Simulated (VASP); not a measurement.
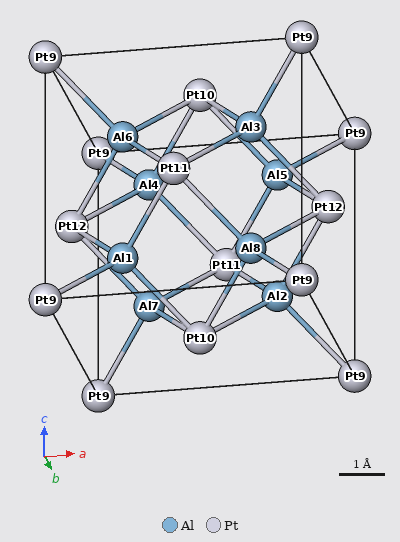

*The structure (ball-and-stick view of the cell of the calculation, seen at an oblique angle; atoms are numbered from 1 in the order of the input).*

Near neighbours in the crystal (not all of them lie inside the picture): Al has 4 Pt at 2.56 Å; Pt has 8 Al at 2.56 Å.

## Al₂Pt: core levels calculation (part 1 of 2)

- system: Al₂Pt (12 atoms in the cell)
- method: Kohn-Sham DFT of a periodic cell, PBEsol, VASP PAW PBE potentials, minimal, no spin polarisation (VASP 6.6.1)

The structure derives from an entry of the Crystallography Open Database.

**OSZICAR**
```
N       E                     dE             d eps       ncg     rms          rms(c)
DAV:   1     0.248864027866E+03    0.24886E+03   -0.26741E+04   780   0.139E+03
DAV:   2    -0.598283642622E+02   -0.30869E+03   -0.29280E+03   937   0.238E+02
DAV:   3    -0.735000980238E+02   -0.13672E+02   -0.13355E+02   914   0.465E+01
DAV:   4    -0.737336896620E+02   -0.23359E+00   -0.23333E+00   900   0.691E+00
DAV:   5    -0.737388145657E+02   -0.51249E-02   -0.51214E-02   886   0.103E+00    0.177E+01
RMM:   6    -0.715275611421E+02    0.22113E+01   -0.13511E+01   794   0.157E+01    0.432E+00
RMM:   7    -0.712693571817E+02    0.25820E+00   -0.91671E-01   825   0.402E+00    0.273E+00
RMM:   8    -0.711522405373E+02    0.11712E+00   -0.30334E-01   819   0.212E+00    0.587E-01
RMM:   9    -0.711517258246E+02    0.51471E-03   -0.74595E-02   869   0.968E-01    0.424E-01
RMM:  10    -0.711528355070E+02   -0.11097E-02   -0.12409E-02   891   0.379E-01    0.374E-01
RMM:  11    -0.711533958026E+02   -0.56030E-03   -0.23394E-03   870   0.201E-01    0.210E-01
RMM:  12    -0.711528854979E+02    0.51030E-03   -0.14370E-03   853   0.129E-01    0.273E-02
RMM:  13    -0.711529043038E+02   -0.18806E-04   -0.20274E-04   885   0.547E-02    0.229E-02
RMM:  14    -0.711529080109E+02   -0.37071E-05   -0.37283E-05   909   0.228E-02    0.213E-02
RMM:  15    -0.711529088410E+02   -0.83015E-06   -0.12632E-05   786   0.130E-02    0.252E-02
RMM:  16    -0.711529092706E+02   -0.42956E-06   -0.15788E-05   866   0.171E-02    0.281E-02
RMM:  17    -0.711529086951E+02    0.57551E-06   -0.11528E-06   508   0.472E-03
   1 F= -.71152909E+02 E0= -.71154474E+02  d E =0.469489E-02
```

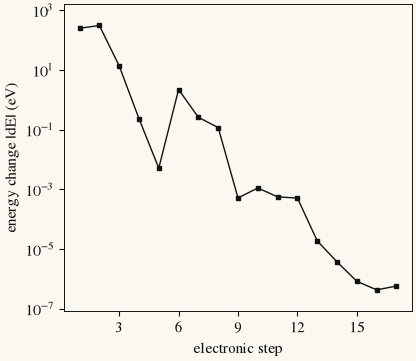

*Convergence of the self-consistent field: energy change |dE| against the electronic step.*

It takes 17 electronic steps. The density is held fixed in the first few steps, and dE rises again when its update begins.

**Parts of OUTCAR**
```
SYSTEM = Al2Pt
   PREC = Accurate
   ENCUT = 500
   EDIFF = 1E-6
   ISMEAR = 1
   LREAL = .FALSE.
   LASPH = .TRUE.
   NELM = 80
   ISIF = 2
   GGA = PS

 ion  position               nearest neighbor table
   1  0.250  0.250  0.250-   9 2.56  10 2.56  11 2.56  12 2.56   7 2.96   8 2.96   6 2.96   6 2.96
                             7 2.96   8 2.96
   2  0.750  0.750  0.250-   9 2.56  10 2.56  11 2.56  12 2.56   7 2.96   8 2.96   5 2.96   5 2.96
                             8 2.96   7 2.96
   3  0.750  0.250  0.750-   9 2.56  10 2.56  11 2.56  12 2.56   6 2.96   8 2.96   5 2.96   8 2.96
                             5 2.96   6 2.96
   4  0.250  0.750  0.750-   9 2.56  10 2.56  11 2.56  12 2.56   6 2.96   7 2.96   5 2.96   7 2.96
                             6 2.96   5 2.96
   5  0.750  0.750  0.750-   9 2.56  10 2.56  11 2.56  12 2.56   3 2.96   4 2.96   2 2.96   2 2.96
                             3 2.96   4 2.96
   6  0.250  0.250  0.750-   9 2.56  10 2.56  11 2.56  12 2.56   3 2.96   4 2.96   1 2.96   1 2.96
                             4 2.96   3 2.96
   7  0.250  0.750  0.250-   9 2.56  10 2.56  11 2.56  12 2.56   2 2.96   4 2.96   1 2.96   4 2.96
                             1 2.96   2 2.96
   8  0.750  0.250  0.250-   9 2.56  10 2.56  11 2.56  12 2.56   2 2.96   3 2.96   1 2.96   3 2.96
                             2 2.96   1 2.96
   9  0.000  0.000  0.000-   1 2.56   2 2.56   3 2.56   4 2.56   5 2.56   6 2.56   7 2.56   8 2.56

  10  0.500  0.500  0.000-   1 2.56   2 2.56   3 2.56   4 2.56   5 2.56   6 2.56   7 2.56   8 2.56

  11  0.500  0.000  0.500-   1 2.56   2 2.56   3 2.56   4 2.56   5 2.56   6 2.56   7 2.56   8 2.56

  12  0.000  0.500  0.500-   1 2.56   2 2.56   3 2.56   4 2.56   5 2.56   6 2.56   7 2.56   8 2.56

  LATTYP: Found a simple cubic cell.
 ALAT       =     5.9100000000

  Lattice vectors:

 A1 = (   5.9100000000,   0.0000000000,   0.0000000000)
 A2 = (   0.0000000000,   5.9100000000,   0.0000000000)
 A3 = (   0.0000000000,   0.0000000000,   5.9100000000)

Analysis of symmetry for initial positions (statically):
=====================================================================
 Subroutine PRICEL returns following result:

  LATTYP: Found a face centered cubic cell.
 ALAT       =     5.9100000000

  Lattice vectors:

 A1 = (   2.9550000000,  -2.9550000000,   0.0000000000)
 A2 = (   2.9550000000,   0.0000000000,   2.9550000000)
 A3 = (   0.0000000000,  -2.9550000000,   2.9550000000)

   4 primitive cells build up your supercell.

 Routine SETGRP: Setting up the symmetry group for a
 simple cubic supercell.

 Subroutine GETGRP returns: Found 48 space group operations
 (whereof 48 operations were pure point group operations)
 out of a pool of 48 trial point group operations.

The static configuration has the point symmetry O_h .

Analysis of symmetry for dynamics (positions and initial velocities):
=====================================================================
 Subroutine PRICEL returns following result:

  LATTYP: Found a face centered cubic cell.
 ALAT       =     5.9100000000

  Lattice vectors:

 A1 = (   2.9550000000,  -2.9550000000,   0.0000000000)
 A2 = (   2.9550000000,   0.0000000000,   2.9550000000)
 A3 = (   0.0000000000,  -2.9550000000,   2.9550000000)

   4 primitive cells build up your supercell.

 Routine SETGRP: Setting up the symmetry group for a
 simple cubic supercell.

 Subroutine GETGRP returns: Found 48 space group operations
 (whereof 48 operations were pure point group operations)
 out of a pool of 48 trial point group operations.

The dynamic configuration has the point symmetry O_h .

 Subroutine INISYM returns: Found 48 space group operations
 (whereof 48 operations are pure point group operations),
 and found     4 'primitive' translations

----------------------------------------------------------------------------------------

                                     Primitive cell

  volume of cell :      51.6063

  direct lattice vectors                    reciprocal lattice vectors
     2.955000000 -2.955000000  0.000000000     0.169204738 -0.169204738 -0.169204738
     2.955000000  0.000000000  2.955000000     0.169204738  0.169204738  0.169204738
     0.000000000 -2.955000000  2.955000000    -0.169204738 -0.169204738  0.169204738

  length of vectors
     4.179001077  4.179001077  4.179001077     0.293071203  0.293071203  0.293071203

  position of ions in fractional coordinates (direct lattice)
     0.750000000  0.750000000  0.750000000
     0.250000000  0.250000000  0.250000000
     0.000000000  0.000000000  0.000000000

  ion indices of the primitive-cell ions
   primitive index   ion index
                 1           1
                 2           7
                 3           9

----------------------------------------------------------------------------------------

 KPOINTS: regular mesh

Automatic generation of k-mesh.
 Grid dimensions read from file:
 generate k-points for:    5    5    5

 Generating k-lattice:

  Cartesian coordinates                     Fractional coordinates (reciprocal lattice)
     0.033840948  0.000000000  0.000000000     0.200000000  0.000000000  0.000000000
     0.000000000  0.033840948  0.000000000     0.000000000  0.200000000  0.000000000
     0.000000000  0.000000000  0.033840948     0.000000000  0.000000000  0.200000000

  Length of vectors
     0.033840948  0.033840948  0.033840948

  Shift w.r.t. Gamma in fractional coordinates (k-lattice)
     0.000000000  0.000000000  0.000000000

 Subroutine IBZKPT returns following result:
 ===========================================

 Found     10 irreducible k-points:

 Following reciprocal coordinates:
            Coordinates               Weight
  0.000000  0.000000  0.000000      1.000000
  0.200000  0.000000  0.000000      6.000000
  0.400000  0.000000  0.000000      6.000000
  0.200000  0.200000  0.000000     12.000000
  0.400000  0.200000  0.000000     24.000000
  0.400000  0.400000  0.000000     12.000000
  0.200000  0.200000  0.200000      8.000000
  0.400000  0.200000  0.200000     24.000000
  0.400000  0.400000  0.200000     24.000000
  0.400000  0.400000  0.400000      8.000000
   k-points           NKPTS =     10   k-points in BZ     NKDIM =     10   number of bands    NBANDS=     39
   number of dos      NEDOS =    301   number of ions     NIONS =     12
   total plane-waves  NPLWV = 110592
   dimension x,y,z NGX =    48 NGY =   48 NGZ =   48
   dimension x,y,z NGXF=    96 NGYF=   96 NGZF=   96
   ions per type =               8   4
   NGX,Y,Z   is equivalent  to a cutoff of  13.50, 13.50, 13.50 a.u.
   NGXF,Y,Z  is equivalent  to a cutoff of  27.00, 27.00, 27.00 a.u.
 SYSTEM =  Al2Pt
   PREC   = accura    normal or accurate (medium, high low for compatibility)
   ISTART =      0    job   : 0-new  1-cont  2-samecut
   ICHARG =      2    charge: 1-file 2-atom 10-const
   ISPIN  =      1    spin polarized calculation?
   LNONCOLLINEAR =      F non collinear calculations
   LSORBIT =      F    spin-orbit coupling
   LASPH  =      T    aspherical Exc in radial PAW
   ENCUT  =  500.0 eV  36.75 Ry    6.06 a.u.  10.78 10.78 10.78*2*pi/ulx,y,z
   NELM   =     80;   NELMIN=  2; NELMDL= -5     # of ELM steps
   EDIFF  = 0.1E-05   stopping-criterion for ELM
   LREAL  =      F    real-space projection
   EDIFFG = 0.1E-04   stopping-criterion for IOM
   NSW    =      0    number of steps for IOM
   IBRION =     -1    ionic relax: 0-MD 1-quasi-New 2-CG
   NFREE  =      0    steps in history (QN), initial steepest desc. (CG)
   ISIF   =      2    stress and relaxation
   ISYM   =      2    0-nonsym 1-usesym 2-fastsym
   POTIM  = 0.5000    time-step for ionic-motion
   TEBEG  =    0.0;   TEEND  =   0.0 temperature during run
   PSTRESS=    0.0 pullay stress
   NELECT =      64.0000    total number of electrons
   NUPDOWN=      -1.0000    fix difference up-down
   EMIN   =  10.00;   EMAX   =-10.00  energy-range for DOS
   EFERMI =   0.00;   METHOD = LEGACY
   ISMEAR =     1;   SIGMA  =   0.10  broadening in eV -4-tet -1-fermi 0-gaus
   EFERMI_NEDOS =   21; number of points for ismear=-14 and -15
   IALGO  =     68    algorithm
   IMIX   =      4    mixing-type and parameters
     AMIX     =   0.40;   BMIX     =  1.00
     AMIX_MAG =   1.60;   BMIX_MAG =  1.00
  volume/ion in A,a.u.               =      17.20       116.09
  Fermi-wavevector in a.u.,A,eV,Ry     =   1.108019  2.093853 16.703966  1.227707
  Thomas-Fermi vector in A             =   2.244541
   LORBIT       =      0    0 simple, 1 ext, 2 COOP (PROOUT), +10 PAW based schemes
   GGA     = PS    functional components
   LHFCALC =     F    Hartree Fock is set to
   AEXX    =    0.0000 exact exchange contribution
   IVDW    =     0    specifies the selected vdW correction
   LEPSILON=     F    determine dielectric tensor
   LRPA    =     F    only Hartree local field effects (RPA)
 non-spin polarized calculation
 RMM-DIIS sequential band-by-band and
 Methfessel and Paxton  Order N= 1 SIGMA  =   0.10
  energy-cutoff  :      500.00
  volume of cell :      206.43
 maximum number of plane-waves:      5262
 NGX is ok and might be reduce to    48
   NGX = 21   NGY = 21   NGZ = 21

 number of electron      63.9999991 magnetization

 Free energy of the ion-electron system (eV)
  ---------------------------------------------------
  ext. energy  EPLUGINS =         0.00000000
  ---------------------------------------------------
  free energy    TOTEN  =       -71.15290870 eV

  energy without entropy =      -71.15760359  energy(sigma->0) =      -71.15447366

 the core state eigenenergies are
   1-  1s  -1498.0776  2s    -95.2905  2p    -56.7498
   2-  1s  -1498.0776  2s    -95.2905  2p    -56.7498
   3-  1s  -1498.0776  2s    -95.2905  2p    -56.7498
   4-  1s  -1498.0776  2s    -95.2905  2p    -56.7498
   5-  1s  -1498.0776  2s    -95.2905  2p    -56.7498
   6-  1s  -1498.0776  2s    -95.2905  2p    -56.7498
   7-  1s  -1498.0776  2s    -95.2905  2p    -56.7498
   8-  1s  -1498.0776  2s    -95.2905  2p    -56.7498
   9-  1s -78390.8416  2s -13760.5444  2p -11920.8117  3s  -3224.4081  3p  -2688.9087
       3d  -2109.2835  4s   -684.7265  4p   -509.1725  4d   -296.2499  4f    -59.6640
       5s    -91.1717  5p    -45.2998
  10-  1s -78390.8416  2s -13760.5444  2p -11920.8117  3s  -3224.4081  3p  -2688.9087
       3d  -2109.2835  4s   -684.7265  4p   -509.1725  4d   -296.2499  4f    -59.6640
       5s    -91.1717  5p    -45.2998
  11-  1s -78390.8416  2s -13760.5444  2p -11920.8117  3s  -3224.4081  3p  -2688.9087
       3d  -2109.2835  4s   -684.7265  4p   -509.1725  4d   -296.2499  4f    -59.6640
       5s    -91.1717  5p    -45.2998
  12-  1s -78390.8416  2s -13760.5444  2p -11920.8117  3s  -3224.4081  3p  -2688.9087
       3d  -2109.2835  4s   -684.7265  4p   -509.1725  4d   -296.2499  4f    -59.6640
       5s    -91.1717  5p    -45.2998

 E-fermi :   7.6938     XC(G=0): -10.8132     alpha+bet :-14.3680

 val. band max:        7.6600563242   @ k =   0.4000   0.0000   0.0000
 cond. band min:       7.8644920319   @ k =   0.2000   0.2000   0.2000
 fundamental gap:      0.2044357078
 Fermi energy:         7.6937901382
```

Time and hardware: the VASP run behind this (12 atoms in its input) took 43 s on 4 MPI ranks of Intel Xeon Platinum 8488C (Sapphire Rapids). Launch command: `mpirun -np 4 vasp_std > vasp.out`. The host was shared with other jobs.
